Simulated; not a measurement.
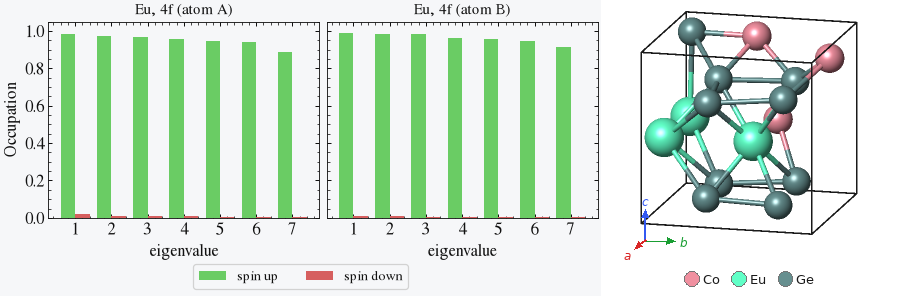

Eigenvalues of the local occupation matrix of the f shell, one panel for each unlike atom (Löwdin-orthogonalised atomic projectors). The structure is drawn too. System: EuCoGe₃ (amorphous cell), 15 atoms in the cell. DFT PBE, scalar-relativistic, plane waves, PAW, spin-polarised, 2×2×2 k mesh, 420 eV cutoff.

Counting eigenvalues over 0.6 as filled, Eu (atom A) has 7 filled f states (f⁷), 7 up and 0 down; the eigenvalues sum to 6.7; Eu (atom B) has 7 filled f states (f⁷), 7 up and 0 down; the eigenvalues sum to 6.8.

The run may have settled in a state above the lowest, so this need not be the ground state. The atoms aren't at rest in this cell (largest force 0.8 eV/Å), so the relaxed material can differ. Spin-orbit coupling is left out, which matters for Eu. Open shells can settle in several states, and this one need not be the lowest.

The PBE single point behind this (15 atoms in its input) took 45 s of wall time on 8 threads of Arm Neoverse V2, with a peak memory of 2 GiB. The host was shared, so the time is rough. The program was a development build.
